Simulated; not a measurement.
# SiN+ (triplet): inputs that go wrong at distance Si1–N2 = 2.851 Å

2 inputs are run for SiN+ (triplet) as typed; the log has to tell whether the result can be used and what must change.

Method: the settings change from run to run; program: unnamed code, Gaussian basis.

19 further runs of the same task are left out: 4 for a known fault of the program, 13 that didn't finish, 2 set aside as unsound or not needed. Runs told in other sessions of the task aren't counted.

### Step 1. The geometry

The geometry derives from a PBE0/def2-TZVP stationary point (not a proven minimum). One bond is set to the value named and the two fragments are kept rigid.

2 atoms, charge 1, spin multiplicity 3.

Atoms are counted from 1 here; the program's logs count them from 0.

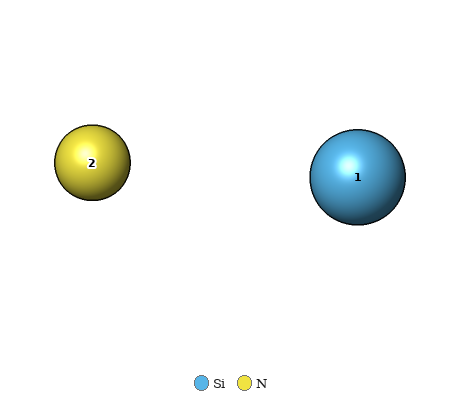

The structure; silicon blue, nitrogen yellow; atoms are numbered from 1 in the order of the file.

Geometry (Å):

```
Si    0.0000    0.0000    0.0000
N     0.0000    0.0000    2.8510
```

### Step 2. Try 1

Input file in.yaml:

```yaml
crystal:
  periodic: [false, false, false]
  atoms:
    - {symbol: Si, position_ang: [0.000000, 0.000000, 0.000000]}
    - {symbol: N, position_ang: [0.000000, 0.000000, 2.851000]}
basis:
  gaussian: {orbitals: 6-31G}
total_charge: 1
magnetization: {spin_polarized: false, initial_magnetization: 2}
correlation: {active_space: {window: {electrons: 4, orbitals: 4}, states: [{multiplicity: 3, weights: [1, 1]}], root: 5}}
```

On the command line:

```bash
$ dft run in.yaml --threads 1 --pin off --events-out ev --progress --plain --max-ram 2393MiB
```

Log:

```text
Error: the active space averages no state 5, counted from zero
```

Wall time 0.03 s (1 thread of Arm Neoverse V1, shared host).

What is wrong: The run was refused. The root asked for lies beyond the states averaged. Fix: average more states or name a lower root.

### Step 3. Try 2

Input file in.yaml:

```yaml
crystal:
  periodic: [false, false, false]
  atoms:
    - {symbol: Si, position_ang: [0.050000, 0.000000, 2.851000]}
    - {symbol: N, position_ang: [0.000000, 0.000000, 2.851000]}
basis:
  gaussian: {orbitals: "6-31G*"}
total_charge: 1
magnetization: {spin_polarized: true, initial_magnetization: 2}
hamiltonian: {xc: {name: PBE}}
correlation: {method: bccd, electrons: all, diis_vectors: 2}
scf: {omitted_lower_state_checks: [cluster_reference]}
```

Launched as before.

Log, shortened:

```text
Functional definition: PBE
  name "PBE"
  cite "Perdew, Burke & Ernzerhof, Phys. Rev. Lett. 77, 3865 (1996) doi:10.1103/PhysRevLett.77.3865"
  parent pbe
[...]
303 factors; integrals over basis functions are off by at most 2.0e-5 eV
[...]
a density is far from that of the atoms, so the factors are made again for it
382 factors; integrals over basis functions are off by at most 3.2e-6 eV
[...]
mean field 11242.92724591 eV, 413.1699555572 hartree, gradient 2.5e-6 eV, S^2 2.000116; 5 other end points of the search recorded, 0 dependent functions left out
reference 11270.13860840 eV, 414.1699546845 hartree; 11, 9 occupied and 23, 25 virtual orbitals, 382 factors
second order -4.51703354 eV of doubles, -0.35124002 eV of singles
cycle   1  -5.12987551 eV  change   -2.7e-1 eV  update   3.2e-2
[...]
cycle   8  -5.18221283 eV  change   -1.1e-5 eV  update   1.7e-5
Total energy: 11264.95639558 eV, 413.9795118757 hartree
Checks for a lower state left out: cluster_reference
```

Wall time 27 s (1 thread of Arm Neoverse V1, shared host).

Diagnosis: The run converged, which proves nothing about the input. One atom lies on top of another. The shortest distance is 0.05 Å, against 2.85 Å in the geometry of step 1. Its energy belongs to another geometry. Cure: restore its position.

### Step 4. How the runs ended

```tsv
try	level	ended	cause	time
1	CASSCF(4,4)/6-31G	refused	the root asked for lies beyond the states averaged	0.03 s
2	BCCD/6-31G*	converged	one atom lies on top of another	27 s
```

1 refused, 1 converged. The input that converges on a wrong geometry or spin is the dangerous one: no error points at it, so geometry and ⟨S²⟩ have to be checked.
